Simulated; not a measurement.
# O_F in LiF (Fm-3m), charge 0, part 2 of 2

How does the lattice of LiF (Fm-3m) respond to O_F at charge 0, and which states lie at the filling edge? The model is a cell of 54 host atoms with 1 F taken out and 1 O put in.

Plane-wave PAW DFT, PBEsol; relaxation and single points of a defect supercell.

So far: The starting structure; Relaxing the atoms, PBEsol.

## (3) Levels and charges at this geometry

Level of this step: plane-wave PAW DFT, PBEsol; single point of a neutral defect supercell on the structure relaxed with PBEsol; PAW set soft_1.

The relaxed structure is kept and the sampling changed to a 2×2×2 shifted mesh. This run also reports how far each state near the gap is spread, and the spin density at the nuclei.

The sampling is now a 2×2×2 shifted mesh.

q0_M1.point/input.yaml

```yaml
crystal:
  checkpoint: "../q0_M1.relax.run"
  host: checkpoint
basis:
  ecutwfc: 420
  xc_grid: 2
hamiltonian:
  xc: pbesol
  pseudopotentials: { kind: paw, paw: { folder: soft_1 }, xc_functional: pbe }
kpoints:
  mp_grid: { grid: [2, 2, 2], shift: [0.5, 0.5, 0.5] }
magnetization:
  spin_polarized: true
  initial_magnetization: 1
  spin_locking: { lock_magnetization: hard }
scf:
  occupations: { method: fermi_dirac, width: 0.01 }
  max_iter: 60
output:
  forces: true
  eigenvalues: true
  charged_corrections:
    epsilon: 2.09
    static_epsilon: 9.46
    defect_position: [0.5, 0.5, 0.5]
  eigenstates: { localisation: true }
  populations: true
  efg: {}
  band_densities: [{ bands: [v1, v1] }, { bands: [c1, c1] }]
  write_density: true
  write_potential: true
  volumetric_format: npy
  elf: true
checkpoint:
  read: "../q0_M1.relax.run"
  write: "../q0_M1.point.run"
  compress: false
  write_wavefunctions: false
  write_every: 100000
```

On the command line:

```bash
$ dft run input.yaml --threads 4 --pin off --max-ram 7536MiB --backend cpu --events-out ev --progress --plain --runs-dir out
```

Numbers of over 12 decimals in the logs are rounded to 6 here.

Output:

```text
[...]
crystal.checkpoint: the structure is that of <dir>, a `relax` run, at its step 7: its result, under pbesol at a charge of 0 e; 54 atoms read, 0 with a starting moment; crystal.structure_sha256 for this input is
[...]
Crystal: 54 atoms, lattice volume = 434.138 Å³
Basis set: ecut = 420 eV, 8441 PW (Γ), exchange–correlation on 120×120×120 points (8 copies of the dense FFT grid, shifted against one another)
Bands: 189, of which v1, the nominal top of the filled ones, is band 135 counted from 1 (134 counted from 0)
Symmetry: 1 space group operations
[...]
k-points: 4 of 8 (time reversal used)
[...]
Starting moments: Σ|m| = 1 μB on 54 of 54 sites; this step starts from the density that it was given
[...]
SCF iter   9: F=-26933.268624 eV  HF=-26933.268624 eV  |F-HF|=3.71e-10  |Δ(HF+E_count)|=   5.39e-9  Δρ=6.92e-7 (↑2.74e-7 ↓6.92e-7)  dr2=1.29e-9  dr2_m=4.93e-10  M=1.000 μB ∫|m|=1.069 μB  ethr=3.17e-12  ⟨swp⟩=6.0  Hψ=5449  notcnv=0
SCF 1 converged in 9 iterations: F = -26933.268624 eV  dr2 = 1.29e-9
[...]
SCF converged after 9 iterations
Stability checked in part: among states of this total moment the steps that led to this state did not find it unstable. No probe was made; neither looks for a lower state of another moment (fixed_total_moment; see scf.lower_state_search)
Magnetization: 1.0000 μB (135.0000 up, 134.0000 down)
Absolute magnetization: 1.0677 μB (∫|ρ↑−ρ↓|, with the PAW one-centre terms)
[...]
Per-site moments (μB) at R_I (Å): [(1.1489160815730068e-5, 0.824323), (0.000500572, 0.819068), (3.803908761429334e-5, 0.819750), [... 51 left out ...]
Free energy (F): -26933.268624 eV
[...]
Internal energy: -26933.268624 eV  (E = F + TS)
E sigma→0 (E₀):  -26933.268624 eV
Fermi energy:    2.734666 (↑ 6.136501, ↓ 2.734666) eV
[...]
--- Forces (eV/Å), atoms counted from 1 ---
  atom   1  Li    -0.00115455    -0.00277988     0.00101175
  atom   2  F     -0.00244852    -0.00450203     0.00176148
  [... 9 atoms left out ...]
  atom  12  F     -0.01017256    -0.00033765     0.00563207
  [... 3 atoms left out ...]
  atom  16  F     -0.01311127     0.00691269    -0.00244822
  [... 11 atoms left out ...]
  atom  28  O     -0.00328633    -0.00162933     0.00133750
  atom  29  Li     0.01407729     0.00480351    -0.01966152
  [... 3 atoms left out ...]
  atom  33  Li     0.00097871    -0.00856378     0.00195362
  [... 1 atom left out ...]
  atom  35  Li     0.01678164    -0.00903986    -0.01221455
  [... 8 atoms left out ...]
  atom  44  F      0.00538508    -0.00190070    -0.00914135
  atom  45  Li    -0.01846190     0.00864739     0.01547894
  [... 1 atom left out ...]
  atom  47  Li    -0.00355018     0.00936576    -0.00763629
  [... 3 atoms left out ...]
  atom  51  Li    -0.01163498    -0.00575657     0.01531309
  [... 3 atoms left out ...]
  max |Σ_I F_I| component: 3.25e-7 eV/Å
--- PAW observables at the nuclei: V_zz in 10²¹ V/m², potentials from the cell's mean, atoms counted from 1 ---
  [... 22 lines on atoms farther from the defect left out ...]
  atom  12  F  V_zz =    +1.694409   η = 0.1017   by run symmetry: allowed
            electrostatic potential = -734.617475 V   contact ρ = 3115.224514 e/Å³   contact ρ_s (e/Å³): all electrons +0.068025, valence +0.127652
  [... 6 lines on atoms farther from the defect left out ...]
  atom  16  F  V_zz =    -0.137012   η = 0.7924   by run symmetry: allowed
[...]
atom  28  O  V_zz =   +26.999485   η = 0.0249   by run symmetry: allowed
[...]
atom  29  Li V_zz =    -0.035264   η = 0.9595   by run symmetry: allowed
[...]
atom  33  Li V_zz =    -0.092724   η = 0.2735   by run symmetry: allowed
[...]
atom  35  Li V_zz =    -0.036033   η = 0.9020   by run symmetry: allowed
[...]
atom  44  F  V_zz =    +1.688447   η = 0.1025   by run symmetry: allowed
[...]
atom  45  Li V_zz =    -0.035598   η = 0.9678   by run symmetry: allowed
[...]
atom  47  Li V_zz =    -0.093303   η = 0.2685   by run symmetry: allowed
[...]
atom  51  Li V_zz =    -0.035149   η = 0.9865   by run symmetry: allowed
[...]
--- Band table (eV; the first three rows and the last of 8) ---
[...]
[... further k-points left out ...]
--- Löwdin populations: 54 sites ---
  site symbol       q [e]    m [muB]
     0     Li      2.2208     0.0000
     1      F      7.7191     0.0006
  [... 9 atoms left out ...]
    11      F      7.7004     0.0283
  [... 3 atoms left out ...]
    15      F      7.7162     0.0059
  [... 11 atoms left out ...]
    27      O      6.7447     0.9080
    28     Li      2.2266    -0.0001
  [... 3 atoms left out ...]
    32     Li      2.2309    -0.0028
  [... 1 atom left out ...]
    34     Li      2.2267    -0.0001
  [... 8 atoms left out ...]
    43      F      7.7006     0.0280
    44     Li      2.2267    -0.0001
  [... 1 atom left out ...]
    46     Li      2.2309    -0.0028
  [... 3 atoms left out ...]
    50     Li      2.2266    -0.0000
  [... 3 atoms left out ...]
  spilling = 0.005958 (of n_electrons = 269.000000)
--- Band densities, each state counted as filled ---
  window                                       electrons  max residual (eV)  cut levels
  bands: [v1, v1]                    1.000000 + 1.000000             3.1e-4           0
  bands: [c1, c1]                    1.000000 + 1.000000             3.9e-4           0
```

Wall time 76 s (4 threads of Arm Neoverse V1, shared host); peak memory 1.9 GiB; 4.7 min of CPU time.

Under PBEsol at a 2×2×2 shifted mesh the largest force component on this structure is 0.02 eV/Å.

States next to the filling edge at the first k-point, on the run's own zero (eigenstates.tsv). The participation number counts the atoms that a state is spread over, of 54; bands count from 0.

| spin | band | energy (eV) | occupation | participation | largest share on | share |
| --- | --- | --- | --- | --- | --- | --- |
| down | 128 | 0.858 | 1.00 | 22.9 | F2 | 0.07 |
| down | 129 | 0.859 | 1.00 | 21.8 | F40 | 0.07 |
| down | 130 | 0.937 | 1.00 | 25.9 | F14 | 0.06 |
| down | 131 | 0.951 | 1.00 | 24.5 | F14 | 0.06 |
| down | 132 | 2.411 | 1.00 | 1.7 | O28 | 0.75 |
| down | 133 | 2.483 | 1.00 | 1.8 | O28 | 0.74 |
| down | 134 | 3.065 | 0.00 | 1.7 | O28 | 0.76 |
| down | 135 | 10.332 | 0.00 | 53.1 | Li1 | 0.02 |
| down | 136 | 11.354 | 0.00 | 53.1 | Li7 | 0.02 |
| down | 137 | 11.681 | 0.00 | 51.5 | Li13 | 0.03 |
| down | 138 | 11.807 | 0.00 | 50.5 | F8 | 0.03 |
| up | 129 | 0.851 | 1.00 | 23.4 | F2 | 0.06 |
| up | 130 | 0.892 | 1.00 | 21.5 | F14 | 0.07 |
| up | 131 | 0.946 | 1.00 | 23.5 | F14 | 0.06 |
| up | 132 | 1.035 | 1.00 | 10.8 | O28 | 0.24 |
| up | 133 | 1.866 | 1.00 | 1.9 | O28 | 0.72 |
| up | 134 | 1.954 | 1.00 | 2.0 | O28 | 0.70 |
| up | 135 | 10.319 | 0.00 | 53.3 | Li7 | 0.02 |
| up | 136 | 11.342 | 0.00 | 53.2 | Li7 | 0.02 |
| up | 137 | 11.675 | 0.00 | 51.4 | Li13 | 0.03 |
| up | 138 | 11.802 | 0.00 | 50.7 | F8 | 0.03 |
| up | 139 | 11.814 | 0.00 | 50.4 | F6 | 0.03 |

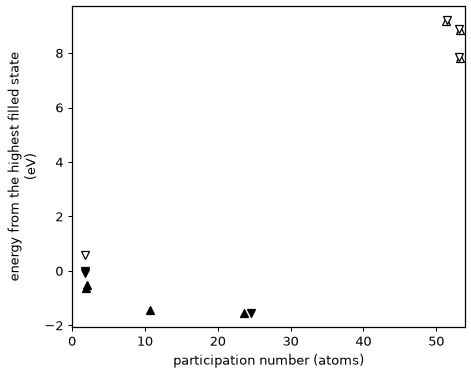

States next to the filling edge at the first k-point: energy against spread. Filled marks are occupied, open marks empty; triangles up and down are the spins.

Under PBEsol at the first k-point of a 2×2×2 shifted mesh, the highest filled state is spin down, spread over 2 of 54 atoms, and the lowest empty one, 0.58 eV above it, is spin down, spread over 2 of 54 atoms.

Valence electrons by atom (Löwdin), nearest atoms first, with the excess over far atoms of the same element, which can also hold differences between inequivalent host sites (the log counts sites from 0):

| atom | distance from the centre (Å) | electrons | excess |
| --- | --- | --- | --- |
| O28 | 0.01 | 6.745 | - |
| Li33 | 1.98 | 2.231 | 0.010 |
| Li47 | 1.99 | 2.231 | 0.010 |
| Li35 | 2.04 | 2.227 | 0.006 |
| Li29 | 2.04 | 2.227 | 0.006 |
| Li45 | 2.05 | 2.227 | 0.006 |
| Li51 | 2.05 | 2.227 | 0.006 |
| F12 | 2.77 | 7.700 | -0.019 |

The largest moments in the atoms' spheres: O28 0.73, F12 0.03, F44 0.03, F40 0.01, F16 0.01, F32 0.01 μB.

Isotropic hyperfine couplings from the contact spin densities (Fermi contact term with core polarisation, no dipolar part), the largest:

| atom | isotope | distance from the centre (Å) | contact spin density (e/Å³) | A (MHz) |
| --- | --- | --- | --- | --- |
| F12 | 19F | 2.77 | 0.0680 | 42.4 |
| F44 | 19F | 2.78 | 0.0671 | 41.9 |
| O28 | 17O | 0.01 | 0.148 | -13.3 |
| F34 | 19F | 2.87 | -0.0114 | -7.1 |
| F22 | 19F | 2.88 | -0.0113 | -7.1 |
| Li29 | 7Li | 2.04 | 0.0160 | 4.1 |
| Li51 | 7Li | 2.05 | 0.0158 | 4.1 |
| Li35 | 7Li | 2.04 | 0.0156 | 4.0 |
| Li45 | 7Li | 2.05 | 0.0156 | 4.0 |
| Li47 | 7Li | 1.99 | -0.0138 | -3.5 |

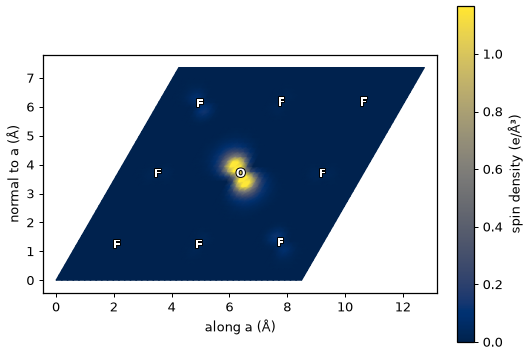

Spin density in the ac plane at fractional y = 0.500, through the centre, with atoms of F and O within 0.45 Å of it.

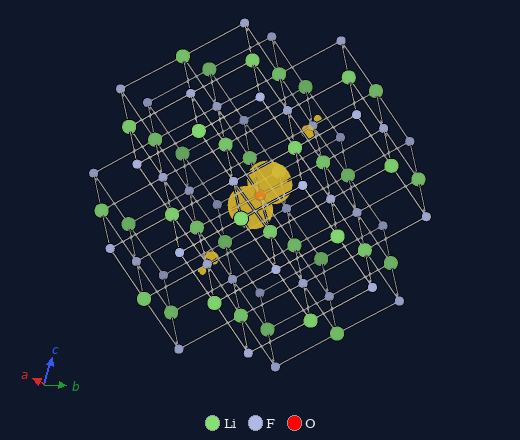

Surface of spin density = 0.085 e/Å³, which holds about 70 % of the integral of its size. Atoms within 5.5 Å of the centre are drawn.

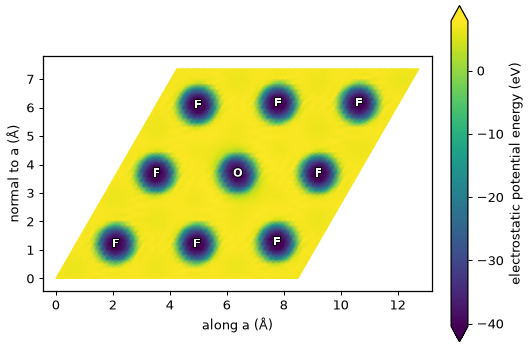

Electrostatic potential energy in the ac plane at fractional y = 0.500, through the centre, with atoms of F and O within 0.45 Å of it. With pseudopotentials it is smooth inside the atoms' cores, unlike the true potential.

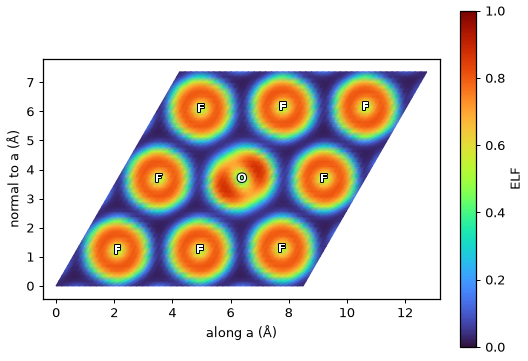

ELF in the ac plane at fractional y = 0.500, through the centre, with atoms of F and O within 0.45 Å of it. It is the smooth field of the valence electrons, not physical close to the nuclei.

From the caveats of place-levels on the PBEsol run of this state at a 2×2×2 shifted mesh, each cut to its opening words:

- charge 0 (1 μB): its alignment with the host at atomic sites is doubtful: the cell is too small to show whether the defect's potential has decayed: take a larger one

## (4) Results

```json
{
 "charge": "0",
 "total moment": "1.00 μB, locked in the input",
 "energy gained in the first finished relaxation of this state as set up": "0.31 eV, from the randomly displaced start",
 "largest displacement from the ideal sites": "0.08 Å",
 "neighbours of O28": "Li 1.99, Li 1.99, Li 2.04, Li 2.04, Li 2.04, Li 2.05 Å",
 "move of O28 off its site": "0.00 Å",
 "highest filled state at the first k-point": "spin down, spread over 2 of 54 atoms",
 "lowest empty state at the first k-point": "0.58 eV above it, spin down, spread over 2 of 54 atoms",
 "largest moment in an atom's sphere": "0.73 μB on O28",
 "largest contact hyperfine coupling": "42 MHz (19F, F12)"
}
```

In words: At charge 0 the cell relaxes by 0.31 eV from its start (a figure that depends in part on that start) in its first finished relaxation; after the last one (PBEsol) atoms stand up to 0.08 Å from the ideal sites; at the first k-point the highest filled state is spread over 2 of 54 atoms and the lowest empty one lies 0.58 eV above it. place-levels (PBEsol) holds charge 0 at 1 μB, and puts (+1/0) at 0.70 eV and (0/−1) at 2.70 eV above the valence top, with a gap of 9.06 eV. The energy fell by 0.309 eV from the randomly displaced start; against the sites as typed, Li29 ends farthest off, by 0.08 Å, once the mean shift is taken out. Limits: the images are only 8.5 Å apart; PBEsol makes the gap too small and tends to spread out bound carriers.

[Logs are printed without paths, hosts, clocks, repeated set-up lines and the standing remarks that a program may print on its own settings, such as how far it seeks lower states.]

[Hosts, paths, dates, database ids (printed as entryN), source tags and the programs' standing remarks are cut or masked in the printed files.]

[A defect's name tells the site on which it was built; relaxed atoms can leave that site.]

[For some hosts the program warned that the k-mesh of the response run may be too coarse for force constants and the static dielectric constant; such warnings are not shown here.]
